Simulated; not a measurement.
**Run report: BSiH$_{2}$ClF (charge +1), geometry relaxation**

System: BSiH$_{2}$ClF, charge +1.
Method: RKS PBE-D4/def2-SVP.

Figures and captions count atoms from 1; the log counts them from 0 in places.

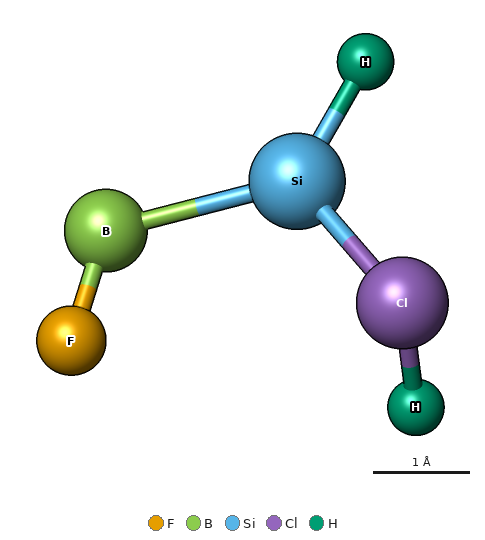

*The input geometry (ball-and-stick view, seen at a tilt).*

### Key numbers

- outcome: converged
- total energy: −23795.6199 eV
- mean-field energy: −23795.4962 eV
- dispersion energy: −0.1237 eV
- SCF solution under orbital rotations: stable
- largest force (length of the vector) at the end: 0.022 eV/Å
- hardware: 2 threads of Arm Neoverse N1, 23 GiB of memory available, shared host
- wall time: 31 s (CPU time 58 s)
- peak memory: 0.16 GiB

### The input
```yaml
crystal:
  periodic: [false, false, false]
  atoms:
    - {symbol: F, position_ang: [0.587336, -0.857076, -1.705848]}
    - {symbol: B, position_ang: [0.926764, -0.094847, -0.726182]}
    - {symbol: Si, position_ang: [-0.610398, 0.200668, 0.687445]}
    - {symbol: Cl, position_ang: [-2.335396, -0.697900, 0.421623]}
    - {symbol: H, position_ang: [-2.108170, -2.006148, 0.497478]}
    - {symbol: H, position_ang: [-0.559333, 1.032321, 1.909150]}
basis:
  gaussian: {orbitals: def2-SVP}
total_charge: 1
hamiltonian: {xc: pbe, dispersion: d4}
relax: {f_tol: 0.03, max_steps: 250}
```

Run as:
```bash
dft run in.yaml --threads 2 --pin off --events-out ev --progress --plain --max-ram 4352MiB
```

### The program's output
```
Functional definition: PBE
  name "PBE"
  cite "Perdew, Burke & Ernzerhof, Phys. Rev. Lett. 77, 3865 (1996) doi:10.1103/PhysRevLett.77.3865"
  parent pbe
  parameter kappa = 0.804
  parameter beta = 0.06672455060314922
  exchange = pbe_x(kappa = kappa, mu = beta*pi^2/3)
  correlation = pbe_c(beta = beta)
809 factors; their error is unknown
mean field evaluation 1: about -23780.5713 eV, gradient 6.6e1 eV
mean field evaluation 2: about -23474.7483 eV, gradient 2.6e2 eV
mean field evaluation 4: about -23781.5831 eV, gradient 4.9e1 eV
mean field evaluation 8: about -23792.0200 eV, gradient 7.3e0 eV
mean field evaluation 16: about -23792.2582 eV, gradient 3.0e-1 eV
mean field evaluation 32: about -23790.0404 eV, gradient 1.5e1 eV
mean field -23792.20607683 eV, -874.3474463870 hartree, gradient 6.9e-6 eV, S^2 0.000000; 3 other end points of the search recorded, 0 dependent functions left out
the calculation of the forces begins
reference -23792.20610864 eV, -874.3474475558 hartree; 23, 23 occupied and 51, 51 virtual orbitals, 809 factors
relax step   1: F+E_penalty+E_count = -23792.33011189 eV  Δ(F+E_penalty+E_count) = +0.000e0 eV  max|allowed force component| = 5.908e0 eV/Å  Δτ_max = 0.0000 Å  (133 SCF iters, accepted)
these checks for a lower state are left out or cut short: starts, cluster_reference, orbital_swaps, neighbouring_geometries, increment
809 factors; their error is unknown
mean field -23793.57140868 eV, -874.3976214072 hartree, gradient 1.6e-5 eV, S^2 0.000000; 0 other end points of the search recorded, 0 dependent functions left out
[... from here on the field's lines of each further geometry are left out, up to the last ...]
relax step   2: F+E_penalty+E_count = -23793.69507910 eV  Δ(F+E_penalty+E_count) = -1.365e0 eV  max|allowed force component| = 3.128e0 eV/Å  Δτ_max = 0.1944 Å  (35 SCF iters, accepted)
relax step   3: F+E_penalty+E_count = -23794.41419538 eV  Δ(F+E_penalty+E_count) = -7.191e-1 eV  max|allowed force component| = 3.282e0 eV/Å  Δτ_max = 0.1949 Å  (33 SCF iters, accepted)
relax step   4: F+E_penalty+E_count = -23794.91703891 eV  Δ(F+E_penalty+E_count) = -5.028e-1 eV  max|allowed force component| = 3.170e0 eV/Å  Δτ_max = 0.1949 Å  (34 SCF iters, accepted)
relax step   5: F+E_penalty+E_count = -23795.27472329 eV  Δ(F+E_penalty+E_count) = -3.577e-1 eV  max|allowed force component| = 1.640e0 eV/Å  Δτ_max = 0.1948 Å  (35 SCF iters, accepted)
relax step   6: F+E_penalty+E_count = -23795.47813889 eV  Δ(F+E_penalty+E_count) = -2.034e-1 eV  max|allowed force component| = 4.148e-1 eV/Å  Δτ_max = 0.1547 Å  (35 SCF iters, accepted)
relax step   7: F+E_penalty+E_count = -23795.56302343 eV  Δ(F+E_penalty+E_count) = -8.488e-2 eV  max|allowed force component| = 3.169e-1 eV/Å  Δτ_max = 0.1944 Å  (28 SCF iters, accepted)
relax step   8: F+E_penalty+E_count = -23795.58293367 eV  Δ(F+E_penalty+E_count) = -1.991e-2 eV  max|allowed force component| = 4.452e-1 eV/Å  Δτ_max = 0.1465 Å  (34 SCF iters, accepted)
relax step   9: F+E_penalty+E_count = -23795.58791412 eV  Δ(F+E_penalty+E_count) = -4.980e-3 eV  max|allowed force component| = 8.095e-1 eV/Å  Δτ_max = 0.0979 Å  (29 SCF iters, accepted)
relax step  10: F+E_penalty+E_count = -23795.47661498 eV  Δ(F+E_penalty+E_count) = +1.113e-1 eV  max|allowed force component| = 9.408e-1 eV/Å  Δτ_max = 0.1753 Å  (32 SCF iters, rejected (line search))
relax step  11: F+E_penalty+E_count = -23795.61535409 eV  Δ(F+E_penalty+E_count) = -2.744e-2 eV  max|allowed force component| = 3.587e-1 eV/Å  Δτ_max = 0.0799 Å  (27 SCF iters, accepted)
relax step  12: F+E_penalty+E_count = -23795.61785574 eV  Δ(F+E_penalty+E_count) = -2.502e-3 eV  max|allowed force component| = 2.190e-1 eV/Å  Δτ_max = 0.0375 Å  (28 SCF iters, accepted)
relax step  13: F+E_penalty+E_count = -23795.61940357 eV  Δ(F+E_penalty+E_count) = -1.548e-3 eV  max|allowed force component| = 2.637e-2 eV/Å  Δτ_max = 0.0244 Å  (29 SCF iters, accepted)
relax step  14: F+E_penalty+E_count = -23795.61974776 eV  Δ(F+E_penalty+E_count) = -3.442e-4 eV  max|allowed force component| = 3.573e-2 eV/Å  Δτ_max = 0.0328 Å  (27 SCF iters, accepted)
the calculation of the forces begins
reference -23795.49620094 eV, -874.4683562178 hartree; 23, 23 occupied and 51, 51 virtual orbitals, 809 factors
relax step  15: F+E_penalty+E_count = -23795.61983766 eV  Δ(F+E_penalty+E_count) = -8.990e-5 eV  max|allowed force component| = 1.771e-2 eV/Å  Δτ_max = 0.0112 Å  (28 SCF iters, accepted)
809 factors; their error is unknown
mean field evaluation 160: about -23795.4962 eV, gradient 7.0e-2 eV
```

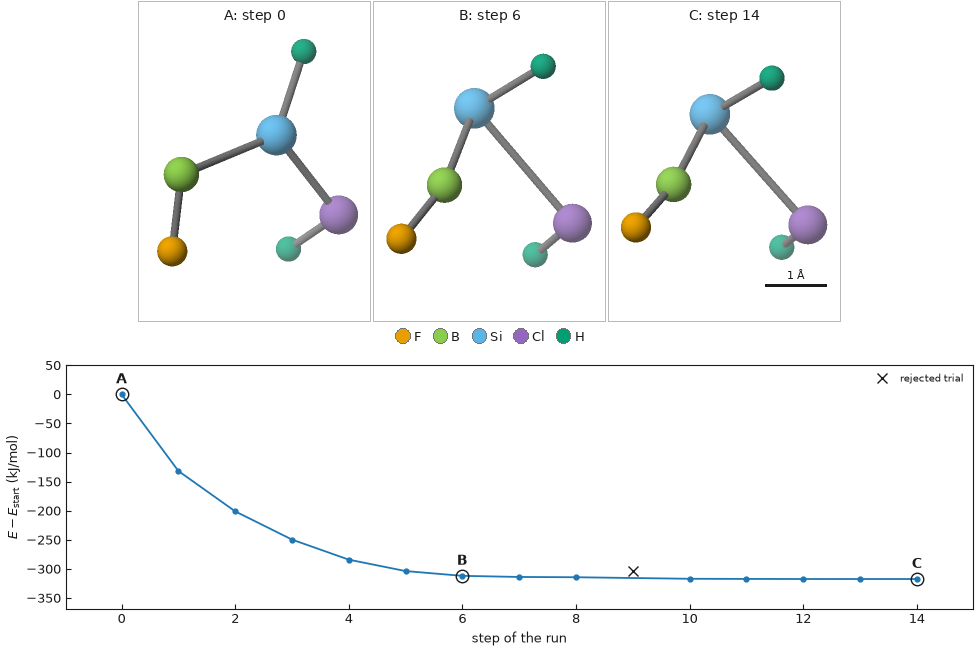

*Frames of the relaxation (ball-and-stick view, seen at a tilt) above the curves, on which the letters mark them (the first geometry is step 0 here and step 1 in the log).*

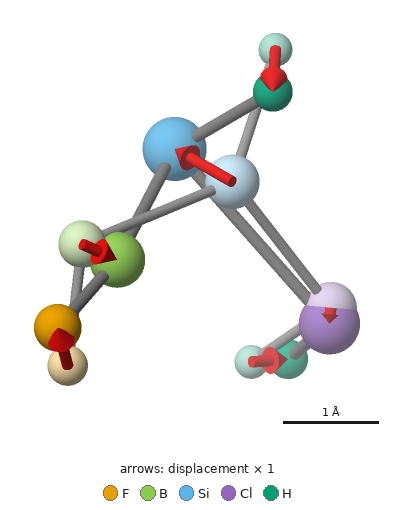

*Start (faint) and end (solid) with the displacements as red arrows, at true length (ball-and-stick view, seen at a tilt). The two geometries are laid on each other by the best rigid fit.*

The atom that moves furthest after the best rigid fit is Si3 (0.91 Å). Largest moves by element: Si 0.91 Å, H 0.74 Å, F 0.70 Å, B 0.47 Å, Cl 0.17 Å. Among the contacts that change: Si3–Cl4 1.963 → 2.494 Å, B2–Si3 2.109 → 2.046 Å, Si3–H6 1.479 → 1.532 Å, F1–B2 1.287 → 1.254 Å. Among the angles that change: F1–B2–Si3 113.6° → 166.5°, B2–Si3–H6 127.4° → 86.8°, B2–Si3–Cl4 119.0° → 84.4°. After 14 geometry steps the energy has fallen by 317.4 kJ/mol. The largest force component goes from 5.9 to 0.018 eV/Å. The line search rejected the trial step at point 9 (counted from 0) and went back. (Atoms are counted from 1 in the order of the input.)

```
mean field -23795.49617046 eV, -874.4683550979 hartree, gradient 1.0e-5 eV, S^2 0.000000; 1 other end points of the search recorded, 0 dependent functions left out
the calculation of the forces begins
reference -23795.49620094 eV, -874.4683562178 hartree; 23, 23 occupied and 51, 51 virtual orbitals, 809 factors
Total energy: -23795.61986814 eV, -874.4729009035 hartree
Atom 0 at     1.010731    -0.303887    -1.781252 Å, force    -0.006948    -0.001218     0.013982 eV/Å
Atom 1 at     0.463608    -0.169781    -0.661377 Å, force     0.004064     0.003854     0.000017 eV/Å
Atom 2 at    -0.145968    -0.320791     1.285968 Å, force     0.000189    -0.004396    -0.016500 eV/Å
Atom 3 at    -2.386580    -0.786795     0.294279 Å, force     0.006562    -0.017707     0.011622 eV/Å
Atom 4 at    -2.546914    -2.010839     0.744534 Å, force    -0.005690     0.011724    -0.008037 eV/Å
Atom 5 at    -0.494075     1.169111     1.201513 Å, force     0.001823     0.007743    -0.001084 eV/Å
Dipole moment:     0.038565    -0.198233     0.058494 e Å
```

### Trajectory as extended XYZ (Å, eV, eV/Å), 15 frames, from step=1 to step=15
```
6
Properties=species:S:1:pos:R:3:forces:R:3 step=1 energy=-23792.33011
F     0.5873   -0.8571   -1.7058    1.2787  -0.1408  -0.2566
B     0.9268   -0.0948   -0.7262   -3.6189   0.1993   0.8461
Si   -0.6104    0.2007    0.6874    5.9083   1.3028   0.4439
Cl   -2.3354   -0.6979    0.4216   -3.2910  -0.7104  -1.1047
H    -2.1082   -2.0061    0.4975   -0.0557  -0.8284   0.1498
H    -0.5593    1.0323    1.9091   -0.2214   0.1775  -0.0785
6
Properties=species:S:1:pos:R:3:forces:R:3 step=2 energy=-23793.69508
F     0.7024   -0.9118   -1.7471    0.9815   1.4306   1.3169
B     0.7420   -0.0404   -0.7528   -2.5327  -1.3856  -0.8090
Si   -0.4825    0.1786    0.7750    3.1280  -0.1862   0.1733
Cl   -2.3551   -0.7006    0.3528   -1.2650  -0.4746  -0.5856
H    -2.1523   -2.0249    0.5121   -0.0247   0.2815   0.0465
H    -0.5537    1.0761    1.9436   -0.2872   0.3343  -0.1422
6
Properties=species:S:1:pos:R:3:forces:R:3 step=3 energy=-23794.41420
F     0.7890   -0.9005   -1.7752   -0.0179   2.2790   2.4120
B     0.5742   -0.0393   -0.7567   -0.1414  -2.1478  -3.2817
Si   -0.3539    0.0670    0.8698    1.0055  -0.3061   1.7874
Cl   -2.3729   -0.6794    0.3113   -0.5430  -0.7422  -0.2660
H    -2.1505   -1.9969    0.5254   -0.2009   0.7370  -0.0927
H    -0.5851    1.1261    1.9091   -0.1022   0.1800  -0.5591
6
Properties=species:S:1:pos:R:3:forces:R:3 step=4 energy=-23794.91704
F     0.8364   -0.8618   -1.7765   -0.6391   2.1748   2.3194
B     0.4706   -0.0404   -0.7824    0.6885  -1.9191  -3.1698
Si   -0.2522   -0.0487    0.9891    0.3248  -0.0186   1.8312
Cl   -2.3649   -0.6721    0.2909   -0.2542  -0.6857  -0.0970
H    -2.1789   -1.9816    0.5253   -0.2402   0.6199  -0.1170
H    -0.6102    1.1815    1.8372    0.1202  -0.1713  -0.7668
6
Properties=species:S:1:pos:R:3:forces:R:3 step=5 energy=-23795.27472
F     0.8592   -0.7942   -1.7658   -0.7257   1.5624   1.5151
B     0.4053   -0.0418   -0.7962    0.7573  -1.4500  -1.6395
Si   -0.1687   -0.1623    1.1236   -0.0203   0.8309   0.9274
Cl   -2.3499   -0.6841    0.2760   -0.1437  -0.4405   0.0153
H    -2.2364   -1.9842    0.5204   -0.1990   0.3086  -0.0870
H    -0.6087    1.2435    1.7257    0.3315  -0.8115  -0.7312
6
Properties=species:S:1:pos:R:3:forces:R:3 step=6 energy=-23795.47814
F     0.8660   -0.6840   -1.7776    0.0072   0.0803  -0.0995
B     0.4077   -0.0979   -0.7650   -0.0812   0.1579   0.3816
Si   -0.0645   -0.1272    1.2325   -0.1673  -0.2666   0.0170
Cl   -2.3511   -0.7448    0.2590    0.1299   0.0891   0.0591
H    -2.3809   -2.0316    0.5175    0.0212  -0.0119   0.0566
H    -0.5763    1.2626    1.6172    0.0902  -0.0488  -0.4148
6
Properties=species:S:1:pos:R:3:forces:R:3 step=7 energy=-23795.56302
F     0.8391   -0.5940   -1.7483   -0.0250   0.1431  -0.1612
B     0.3847   -0.1127   -0.6821    0.1406  -0.1482   0.1115
Si   -0.0660   -0.2095    1.2986   -0.3169   0.2447   0.0457
Cl   -2.3549   -0.7317    0.2829    0.1326  -0.0612   0.0895
H    -2.3658   -2.0271    0.5052   -0.0525   0.0329   0.0106
H    -0.5362    1.2521    1.4273    0.1212  -0.2113  -0.0960
6
Properties=species:S:1:pos:R:3:forces:R:3 step=8 energy=-23795.58293
F     0.8868   -0.4767   -1.7473   -0.2494   0.2452   0.2746
B     0.3798   -0.1323   -0.6435    0.4452  -0.3300  -0.3752
Si   -0.0816   -0.2361    1.3285   -0.1093   0.1315   0.0192
Cl   -2.3272   -0.7672    0.3155   -0.1626  -0.0891  -0.0016
H    -2.4775   -2.0606    0.5381    0.1196   0.1794   0.0512
H    -0.4795    1.2499    1.2923   -0.0435  -0.1371   0.0319
6
Properties=species:S:1:pos:R:3:forces:R:3 step=9 energy=-23795.58791
F     0.9331   -0.3934   -1.7697   -0.5145   0.1858   0.8095
B     0.3932   -0.1819   -0.6380    0.6510  -0.1657  -0.7456
Si   -0.0837   -0.2740    1.3484   -0.2757   0.1135  -0.1860
Cl   -2.3657   -0.7444    0.3008    0.0656  -0.4297   0.1866
H    -2.4667   -2.0305    0.6125   -0.0180   0.3613  -0.0898
H    -0.5095    1.2013    1.2297    0.0916  -0.0651   0.0253
6
Properties=species:S:1:pos:R:3:forces:R:3 step=10 energy=-23795.47661 accepted=F
F     0.9341   -0.3063   -1.8299    0.2234  -0.4042   0.1577
B     0.5249   -0.2684   -0.6447   -0.4322   0.9408  -0.3480
Si   -0.1792   -0.2601    1.2484    0.0893  -0.5316   0.6192
Cl   -2.3585   -0.8305    0.1864    0.0662   0.0872  -0.0002
H    -2.5312   -1.9951    0.7716    0.0097   0.0229   0.0019
H    -0.4893    1.2374    1.3519    0.0437  -0.1152  -0.4306
6
Properties=species:S:1:pos:R:3:forces:R:3 step=11 energy=-23795.61535
F     0.9350   -0.3725   -1.7854   -0.0546   0.0379   0.2396
B     0.4588   -0.1676   -0.6391    0.0682   0.0072  -0.3587
Si   -0.1290   -0.2892    1.3006   -0.0406  -0.0172   0.1459
Cl   -2.3551   -0.7736    0.2728   -0.0049  -0.0384   0.0161
H    -2.5025   -2.0146    0.6821    0.0009   0.0333  -0.0075
H    -0.5065    1.1946    1.2527    0.0310  -0.0228  -0.0354
6
Properties=species:S:1:pos:R:3:forces:R:3 step=12 energy=-23795.61786
F     0.9652   -0.3507   -1.7804   -0.0688   0.0350   0.1560
B     0.4480   -0.1643   -0.6502    0.1122  -0.0187  -0.2190
Si   -0.1362   -0.2989    1.2940   -0.0163  -0.0288   0.0649
Cl   -2.3613   -0.7845    0.2712   -0.0164   0.0276   0.0056
H    -2.5201   -2.0124    0.7082   -0.0025  -0.0234   0.0108
H    -0.4948    1.1878    1.2409   -0.0081   0.0083  -0.0184
6
Properties=species:S:1:pos:R:3:forces:R:3 step=13 energy=-23795.61940
F     0.9831   -0.3341   -1.7799    0.0136   0.0019  -0.0264
B     0.4548   -0.1680   -0.6559    0.0024   0.0076   0.0178
Si   -0.1419   -0.3081    1.2923    0.0027   0.0005   0.0114
Cl   -2.3747   -0.7803    0.2894   -0.0106   0.0092  -0.0004
H    -2.5246   -2.0133    0.7150   -0.0102  -0.0160   0.0063
H    -0.4959    1.1808    1.2227    0.0021  -0.0031  -0.0087
6
Properties=species:S:1:pos:R:3:forces:R:3 step=14 energy=-23795.61975
F     1.0048   -0.3096   -1.7820   -0.0151   0.0072   0.0342
B     0.4640   -0.1677   -0.6596    0.0092  -0.0121  -0.0104
Si   -0.1422   -0.3163    1.2904    0.0057  -0.0057  -0.0265
Cl   -2.3824   -0.7868    0.2977   -0.0100  -0.0289   0.0090
H    -2.5501   -2.0156    0.7350    0.0134   0.0357  -0.0078
H    -0.4933    1.1730    1.2023   -0.0033   0.0038   0.0015
6
Properties=species:S:1:pos:R:3:forces:R:3 step=15 energy=-23795.61984
F     1.0107   -0.3039   -1.7813   -0.0069  -0.0012   0.0140
B     0.4636   -0.1698   -0.6614    0.0041   0.0039   0.0000
Si   -0.1460   -0.3208    1.2860    0.0002  -0.0044  -0.0165
Cl   -2.3866   -0.7868    0.2943    0.0066  -0.0177   0.0116
H    -2.5469   -2.0108    0.7445   -0.0057   0.0117  -0.0080
H    -0.4941    1.1691    1.2015    0.0018   0.0077  -0.0011
```

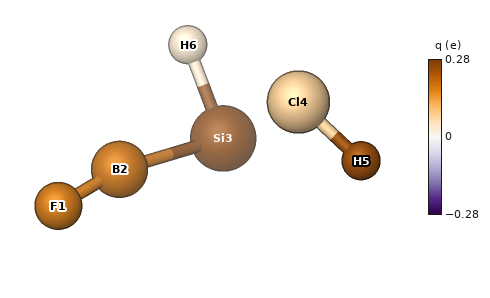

*Mulliken charges, as the colour of each atom (ball-and-stick view, seen at a tilt; atoms are numbered from 1 in the order of the input).*

By element: F +0.18, B +0.19, Si +0.27, Cl +0.07 and H +0.04 to +0.25 e.
